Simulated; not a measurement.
Si$_{3}$NH$_{6}$F: molecular dynamics (part 1 of 2)

- system: Si$_{3}$NH$_{6}$F, SMILES F[SiH]1N[SiH2][SiH2]1
- method: RKS revPBE-d3bjatm/6-31G*

The geometry comes from this level: PBE0-D4/def2-TZVP. Figures and captions count atoms from 1; the log counts them from 0 in places.

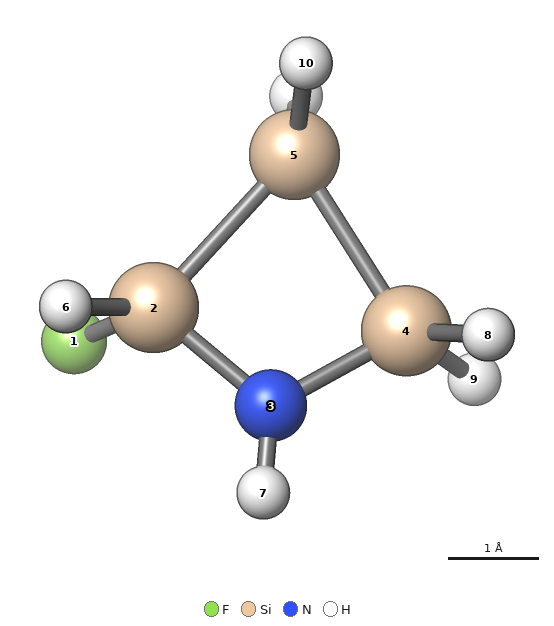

**Figure 1.** The starting structure (ball-and-stick view, seen at an oblique angle; atoms are numbered from 1 in the order of the input). Bond lengths as drawn: F–Si 1.61 Å, H–N 1.01 Å, H–Si 1.48 to 1.49 Å, N–Si 1.72 to 1.75 Å and Si–Si 2.34 to 2.35 Å.

**The input**
```yaml
crystal:
  periodic: [false, false, false]
  atoms:
    - {symbol: F, position_ang: [-1.550288, 1.242050, 1.763234]}
    - {symbol: Si, position_ang: [-1.291956, 0.476973, 0.376018]}
    - {symbol: N, position_ang: [-0.023874, 1.184802, -0.546252]}
    - {symbol: Si, position_ang: [1.333026, 0.082705, -0.601210]}
    - {symbol: Si, position_ang: [0.005695, -1.466191, 0.556758]}
    - {symbol: H, position_ang: [-2.609354, 0.517028, -0.308195]}
    - {symbol: H, position_ang: [-0.050040, 2.094151, -0.983877]}
    - {symbol: H, position_ang: [1.721704, -0.269105, -1.995485]}
    - {symbol: H, position_ang: [2.550818, 0.607144, 0.078310]}
    - {symbol: H, position_ang: [-0.447128, -2.639064, -0.235383]}
    - {symbol: H, position_ang: [0.426697, -1.887692, 1.916683]}
basis:
  gaussian: {orbitals: "6-31G*"}
hamiltonian: {xc: {name: revPBE}, dispersion: d3bjatm}
md: {timestep: 2 fs, n_steps: 50, ensemble: nvt_langevin, temperature: 700, initial_velocities: maxwell_boltzmann, friction: 0.01, seed: 158}
```

Run as:
```bash
dft run in.yaml --threads 4 --pin off --events-out ev --progress --plain --max-ram 10444MiB
```

**What the program printed**
```
Functional definition: revPBE
  name "revPBE"
  cite "Zhang & Yang, Phys. Rev. Lett. 80, 890 (1998) doi:10.1103/PhysRevLett.80.890"
  cite "Perdew, Burke & Ernzerhof, Phys. Rev. Lett. 77, 3865 (1996) doi:10.1103/PhysRevLett.77.3865"
  parameter kappa = 1.245
  parameter beta = 0.06672455060314922
  exchange = pbe_x(kappa = kappa, mu = beta*pi^2/3)
  correlation = pbe_c(beta = beta)
1186 factors; their error is unknown
mean field evaluation 1: about -27923.3059 eV, gradient 6.7e1 eV
mean field evaluation 2: about -27882.5864 eV, gradient 1.3e2 eV
mean field evaluation 4: about -27931.7233 eV, gradient 1.3e1 eV
mean field evaluation 8: about -27932.0359 eV, gradient 1.5e-1 eV
mean field evaluation 16: about -27931.9225 eV, gradient 2.2e-4 eV
mean field -27931.92245022 eV, -1026.4792171087 hartree, gradient 5.2e-5 eV, S^2 0.000000; 0 other end points of the search recorded, 0 dependent functions left out
the calculation of the forces begins
reference -27931.92250572 eV, -1026.4792191483 hartree; 32, 32 occupied and 67, 67 virtual orbitals, 1186 factors
md step     0: t =     0.00 fs  T =   636.4 K  F+E_penalty+E_count = -27932.62435480 eV  E_kin = 0.904820 eV  (28 SCF iters)
these checks for a lower state are left out or cut short: starts, cluster_reference, orbital_swaps, neighbouring_geometries, increment
1186 factors; their error is unknown
mean field -27931.86151861 eV, -1026.4769779130 hartree, gradient 1.6e-5 eV, S^2 0.000000; 0 other end points of the search recorded, 0 dependent functions left out
the calculation of the forces begins
reference -27931.86157409 eV, -1026.4769799521 hartree; 32, 32 occupied and 67, 67 virtual orbitals, 1186 factors
md step     1: t =     2.00 fs  T =   535.7 K  F+E_penalty+E_count = -27932.56104741 eV  E_kin = 0.761666 eV  (28 SCF iters, 5 dispersion substeps)
[... from here on the SCF iterations and repeated set-up lines of each step are left out, up to the last step ...]
md step     2: t =     4.00 fs  T =   396.3 K  F+E_penalty+E_count = -27932.46314757 eV  E_kin = 0.563526 eV  (29 SCF iters, 5 dispersion substeps)
md step     3: t =     6.00 fs  T =   418.1 K  F+E_penalty+E_count = -27932.43685625 eV  E_kin = 0.594532 eV  (30 SCF iters, 5 dispersion substeps)
md step     4: t =     8.00 fs  T =   365.4 K  F+E_penalty+E_count = -27932.32042865 eV  E_kin = 0.519539 eV  (31 SCF iters, 5 dispersion substeps)
md step     5: t =    10.00 fs  T =   315.2 K  F+E_penalty+E_count = -27932.20101627 eV  E_kin = 0.448197 eV  (31 SCF iters, 5 dispersion substeps)
md step     6: t =    12.00 fs  T =   291.9 K  F+E_penalty+E_count = -27932.11893284 eV  E_kin = 0.415108 eV  (31 SCF iters, 5 dispersion substeps)
md step     7: t =    14.00 fs  T =   277.1 K  F+E_penalty+E_count = -27932.09723585 eV  E_kin = 0.393987 eV  (31 SCF iters, 5 dispersion substeps)
md step     8: t =    16.00 fs  T =   282.2 K  F+E_penalty+E_count = -27932.02556887 eV  E_kin = 0.401256 eV  (31 SCF iters, 5 dispersion substeps)
md step     9: t =    18.00 fs  T =   329.9 K  F+E_penalty+E_count = -27932.02438960 eV  E_kin = 0.469022 eV  (31 SCF iters, 5 dispersion substeps)
md step    10: t =    20.00 fs  T =   434.0 K  F+E_penalty+E_count = -27932.09768199 eV  E_kin = 0.617155 eV  (31 SCF iters, 5 dispersion substeps)
md step    11: t =    22.00 fs  T =   436.4 K  F+E_penalty+E_count = -27932.13878598 eV  E_kin = 0.620438 eV  (31 SCF iters, 5 dispersion substeps)
md step    12: t =    24.00 fs  T =   536.9 K  F+E_penalty+E_count = -27932.16710552 eV  E_kin = 0.763382 eV  (31 SCF iters, 5 dispersion substeps)
md step    13: t =    26.00 fs  T =   535.2 K  F+E_penalty+E_count = -27932.18975153 eV  E_kin = 0.761043 eV  (31 SCF iters, 5 dispersion substeps)
md step    14: t =    28.00 fs  T =   553.4 K  F+E_penalty+E_count = -27932.22890165 eV  E_kin = 0.786794 eV  (30 SCF iters, 5 dispersion substeps)
md step    15: t =    30.00 fs  T =   649.5 K  F+E_penalty+E_count = -27932.22943269 eV  E_kin = 0.923538 eV  (30 SCF iters, 5 dispersion substeps)
md step    16: t =    32.00 fs  T =   638.5 K  F+E_penalty+E_count = -27932.17298160 eV  E_kin = 0.907874 eV  (30 SCF iters, 5 dispersion substeps)
md step    17: t =    34.00 fs  T =   590.2 K  F+E_penalty+E_count = -27932.09040640 eV  E_kin = 0.839226 eV  (30 SCF iters, 5 dispersion substeps)
md step    18: t =    36.00 fs  T =   605.7 K  F+E_penalty+E_count = -27932.06454554 eV  E_kin = 0.861164 eV  (30 SCF iters, 5 dispersion substeps)
md step    19: t =    38.00 fs  T =   560.0 K  F+E_penalty+E_count = -27932.00824378 eV  E_kin = 0.796238 eV  (31 SCF iters, 5 dispersion substeps)
md step    20: t =    40.00 fs  T =   480.6 K  F+E_penalty+E_count = -27931.90810942 eV  E_kin = 0.683290 eV  (31 SCF iters, 5 dispersion substeps)
md step    21: t =    42.00 fs  T =   479.3 K  F+E_penalty+E_count = -27931.90335677 eV  E_kin = 0.681525 eV  (31 SCF iters, 5 dispersion substeps)
md step    22: t =    44.00 fs  T =   566.1 K  F+E_penalty+E_count = -27932.03221899 eV  E_kin = 0.804873 eV  (31 SCF iters, 5 dispersion substeps)
md step    23: t =    46.00 fs  T =   578.1 K  F+E_penalty+E_count = -27932.05464451 eV  E_kin = 0.821966 eV  (31 SCF iters, 5 dispersion substeps)
md step    24: t =    48.00 fs  T =   595.3 K  F+E_penalty+E_count = -27932.02052686 eV  E_kin = 0.846404 eV  (31 SCF iters, 5 dispersion substeps)
md step    25: t =    50.00 fs  T =   583.8 K  F+E_penalty+E_count = -27932.06658196 eV  E_kin = 0.830098 eV  (31 SCF iters, 5 dispersion substeps)
md step    26: t =    52.00 fs  T =   541.6 K  F+E_penalty+E_count = -27932.09689508 eV  E_kin = 0.770144 eV  (30 SCF iters, 5 dispersion substeps)
md step    27: t =    54.00 fs  T =   493.6 K  F+E_penalty+E_count = -27932.06652602 eV  E_kin = 0.701807 eV  (31 SCF iters, 5 dispersion substeps)
md step    28: t =    56.00 fs  T =   537.3 K  F+E_penalty+E_count = -27932.04458493 eV  E_kin = 0.763996 eV  (30 SCF iters, 5 dispersion substeps)
md step    29: t =    58.00 fs  T =   691.1 K  F+E_penalty+E_count = -27932.11057218 eV  E_kin = 0.982674 eV  (30 SCF iters, 5 dispersion substeps)
md step    30: t =    60.00 fs  T =   744.1 K  F+E_penalty+E_count = -27932.16779865 eV  E_kin = 1.057982 eV  (29 SCF iters, 5 dispersion substeps)
md step    31: t =    62.00 fs  T =   714.9 K  F+E_penalty+E_count = -27932.09662133 eV  E_kin = 1.016558 eV  (29 SCF iters, 5 dispersion substeps)
md step    32: t =    64.00 fs  T =   602.8 K  F+E_penalty+E_count = -27931.96750165 eV  E_kin = 0.857027 eV  (30 SCF iters, 5 dispersion substeps)
md step    33: t =    66.00 fs  T =   631.2 K  F+E_penalty+E_count = -27931.85380383 eV  E_kin = 0.897449 eV  (30 SCF iters, 5 dispersion substeps)
md step    34: t =    68.00 fs  T =   604.0 K  F+E_penalty+E_count = -27931.73677599 eV  E_kin = 0.858773 eV  (30 SCF iters, 5 dispersion substeps)
md step    35: t =    70.00 fs  T =   511.7 K  F+E_penalty+E_count = -27931.55729316 eV  E_kin = 0.727626 eV  (30 SCF iters, 5 dispersion substeps)
md step    36: t =    72.00 fs  T =   468.1 K  F+E_penalty+E_count = -27931.52823328 eV  E_kin = 0.665592 eV  (30 SCF iters, 5 dispersion substeps)
md step    37: t =    74.00 fs  T =   508.6 K  F+E_penalty+E_count = -27931.60247254 eV  E_kin = 0.723225 eV  (30 SCF iters, 5 dispersion substeps)
md step    38: t =    76.00 fs  T =   567.4 K  F+E_penalty+E_count = -27931.72772039 eV  E_kin = 0.806717 eV  (31 SCF iters, 5 dispersion substeps)
md step    39: t =    78.00 fs  T =   585.9 K  F+E_penalty+E_count = -27931.75423448 eV  E_kin = 0.833003 eV  (30 SCF iters, 5 dispersion substeps)
md step    40: t =    80.00 fs  T =   592.8 K  F+E_penalty+E_count = -27931.77515528 eV  E_kin = 0.842936 eV  (30 SCF iters, 5 dispersion substeps)
md step    41: t =    82.00 fs  T =   642.2 K  F+E_penalty+E_count = -27931.71983882 eV  E_kin = 0.913082 eV  (31 SCF iters, 5 dispersion substeps)
md step    42: t =    84.00 fs  T =   615.4 K  F+E_penalty+E_count = -27931.60423276 eV  E_kin = 0.875045 eV  (31 SCF iters, 5 dispersion substeps)
md step    43: t =    86.00 fs  T =   584.3 K  F+E_penalty+E_count = -27931.61880021 eV  E_kin = 0.830743 eV  (30 SCF iters, 5 dispersion substeps)
md step    44: t =    88.00 fs  T =   665.8 K  F+E_penalty+E_count = -27931.70865487 eV  E_kin = 0.946712 eV  (30 SCF iters, 5 dispersion substeps)
md step    45: t =    90.00 fs  T =   686.5 K  F+E_penalty+E_count = -27931.85587610 eV  E_kin = 0.976153 eV  (30 SCF iters, 5 dispersion substeps)
md step    46: t =    92.00 fs  T =   702.4 K  F+E_penalty+E_count = -27931.78166054 eV  E_kin = 0.998677 eV  (30 SCF iters, 5 dispersion substeps)
md step    47: t =    94.00 fs  T =   764.0 K  F+E_penalty+E_count = -27931.80479805 eV  E_kin = 1.086331 eV  (30 SCF iters, 5 dispersion substeps)
md step    48: t =    96.00 fs  T =   850.4 K  F+E_penalty+E_count = -27931.95142870 eV  E_kin = 1.209091 eV  (29 SCF iters, 5 dispersion substeps)
md step    49: t =    98.00 fs  T =   824.4 K  F+E_penalty+E_count = -27931.88454462 eV  E_kin = 1.172208 eV  (29 SCF iters, 5 dispersion substeps)
these checks for a lower state are left out or cut short: starts, cluster_reference, orbital_swaps, neighbouring_geometries, increment
1186 factors; their error is unknown
mean field -27931.11882278 eV, -1026.4496843448 hartree, gradient 1.9e-5 eV, S^2 0.000000; 0 other end points of the search recorded, 0 dependent functions left out
the calculation of the forces begins
reference -27931.11887790 eV, -1026.4496863705 hartree; 32, 32 occupied and 67, 67 virtual orbitals, 1186 factors
1186 factors; their error is unknown
mean field evaluation 416: about -27929.3459 eV, gradient 2.3e1 eV
mean field -27931.11882278 eV, -1026.4496843448 hartree, gradient 1.9e-5 eV, S^2 0.000000; 1 other end points of the search recorded, 0 dependent functions left out
the calculation of the forces begins
reference -27931.11887790 eV, -1026.4496863705 hartree; 32, 32 occupied and 67, 67 virtual orbitals, 1186 factors
md step    50: t =   100.00 fs  T =   766.3 K  F+E_penalty+E_count = -27931.80499988 eV  E_kin = 1.089600 eV  (31 SCF iters, 5 dispersion substeps)
```

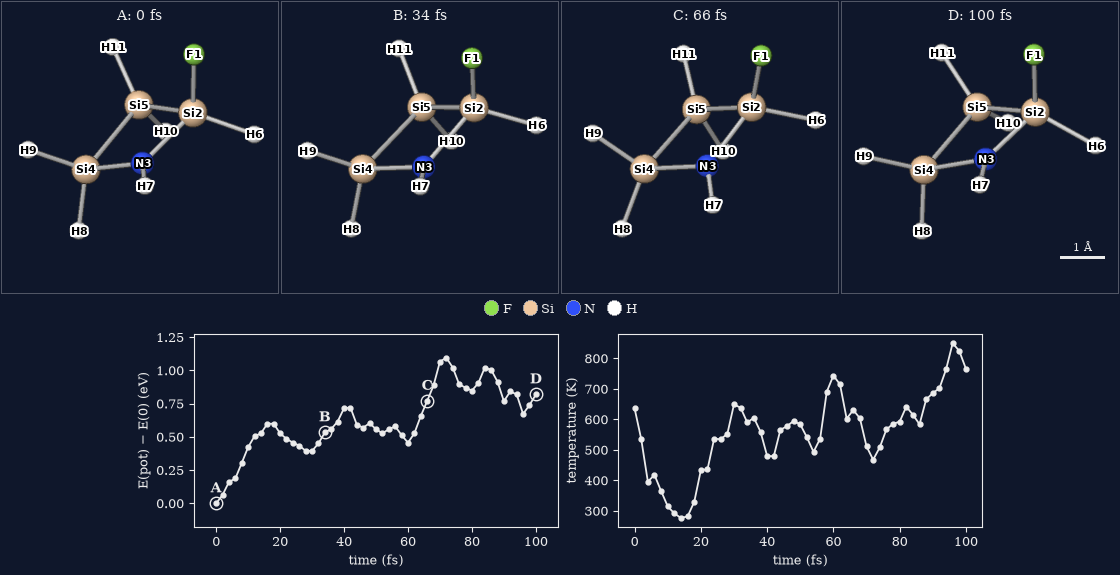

**Figure 2.** Frames of the molecular dynamics (ball-and-stick, seen at a tilt) above the curves, on which the letters mark them. The trajectory kept here has 51 frames over 100 fs. The temperature starts at 636 K, ranges from 277 to 850 K and averages 634 K over the second half. The potential energy ends 0.819 eV above its first value. After an unweighted best fit of the last frame on the first, the root-mean-square displacement is 0.20 Å, and H11 has moved furthest (0.42 Å).

```
Total energy: -27931.80505501 eV, -1026.4749029141 hartree
Atom 0 at    -1.365150     1.900416     1.803631 Å, force    -0.446761    -0.615392    -0.508289 eV/Å
Atom 1 at    -1.371436     0.946134     0.434827 Å, force    -2.442820    -0.351924     1.775617 eV/Å
Atom 2 at    -0.115774     1.367627    -0.519816 Å, force     4.572149     0.552714    -2.832757 eV/Å
Atom 3 at     1.202856     0.122492    -0.711040 Å, force    -0.534592     0.148036     0.086014 eV/Å
Atom 4 at    -0.244991    -1.232529     0.533357 Å, force     0.539577    -0.140146     2.061940 eV/Å
Atom 5 at    -2.656923     1.272017    -0.423818 Å, force     0.514916    -0.389189     1.037631 eV/Å
Atom 6 at     0.137859     2.214363    -1.038699 Å, force    -0.724985     0.338683     0.193355 eV/Å
Atom 7 at     1.326684    -0.350798    -2.128179 Å, force     0.089069     0.136133    -0.138754 eV/Å
Atom 8 at     2.598045     0.582277    -0.261304 Å, force    -0.536496    -0.179963    -0.007555 eV/Å
Atom 9 at    -1.015514    -2.366188     0.051071 Å, force    -0.464389    -0.591128    -0.907163 eV/Å
Atom 10 at     0.399570    -2.005848     1.796744 Å, force    -0.565668     1.092176    -0.760038 eV/Å
Dipole moment:     0.186487    -0.009193    -0.375764 e Å
```

**Trajectory as extended XYZ (Å, eV, eV/Å), 19 of the 51 frames kept, from step=0 to step=50**
```
11
Properties=species:S:1:pos:R:3:forces:R:3 step=0 time_fs=0.0 energy=-27932.62435 temperature=636.4
F    -1.5503    1.2421    1.7632   -0.2209   0.5529   1.0764
Si   -1.2920    0.4770    0.3760   -0.2248  -0.7104  -0.3416
N    -0.0239    1.1848   -0.5463    0.0298   0.2628  -0.2286
Si    1.3330    0.0827   -0.6012    0.3851  -0.3842   0.0134
Si    0.0057   -1.4662    0.5568   -0.0188   0.0867  -0.0390
H    -2.6094    0.5170   -0.3082   -0.2781  -0.0359  -0.1976
H    -0.0500    2.0942   -0.9839   -0.0127   0.5397  -0.2540
H     1.7217   -0.2691   -1.9955    0.0869  -0.0880  -0.2541
H     2.5508    0.6071    0.0783    0.2443   0.0720   0.1291
H    -0.4471   -2.6391   -0.2354   -0.0731  -0.2169  -0.1491
H     0.4267   -1.8877    1.9167    0.0825  -0.0788   0.2451
11
Properties=species:S:1:pos:R:3:forces:R:3 step=3 time_fs=6.0 energy=-27932.43686 temperature=418.1
F    -1.5148    1.3085    1.7666   -0.1949  -0.2774   0.1612
Si   -1.3177    0.4523    0.3768   -0.6490   0.7488   0.0888
N    -0.0674    1.2204   -0.5345    1.5899  -0.7271  -0.7684
Si    1.3769    0.0642   -0.6225   -1.5983   0.4454  -0.1963
Si   -0.0018   -1.4698    0.5755    0.2027  -0.1201  -0.1859
H    -2.6971    0.5238   -0.2878    0.4086  -0.1868   0.1490
H    -0.0884    1.9945   -1.2055   -0.3110   0.0762   0.3028
H     1.6359   -0.1045   -2.1318    0.2695  -0.1385   0.6839
H     2.5545    0.4714    0.1952    0.3434   0.2117  -0.1916
H    -0.4097   -2.6309   -0.2975   -0.0593   0.0215   0.2085
H     0.3911   -1.8828    1.9768   -0.0016  -0.0537  -0.2521
11
Properties=species:S:1:pos:R:3:forces:R:3 step=6 time_fs=12.0 energy=-27932.11893 temperature=291.9
F    -1.4810    1.3781    1.7816   -0.2113  -1.1958  -1.0033
Si   -1.3420    0.4326    0.3670    0.3112   1.7671   1.5587
N    -0.0784    1.2412   -0.5239    1.1118  -0.6144  -1.6146
Si    1.4065    0.0508   -0.6314   -1.5107   1.2601   1.6834
Si   -0.0218   -1.4772    0.5894    0.3279   0.2155  -0.3166
H    -2.7162    0.4613   -0.2175   -0.1085  -0.0973  -0.1859
H    -0.2424    1.9045   -1.3297    0.2250  -0.6022   1.1423
H     1.6756    0.0386   -2.0765    0.4402  -0.4078  -0.4878
H     2.6441    0.4428    0.2377   -0.5833  -0.0243  -0.7271
H    -0.4046   -2.6255   -0.2805   -0.1838  -0.2050  -0.0242
H     0.2866   -1.9209    1.9865    0.1814  -0.0959  -0.0251
```

Run time: the run behind this (11 atoms in its input) took 59 s of wall time on 4 threads of Arm Neoverse V2. The host was shared, and the program was a development build.
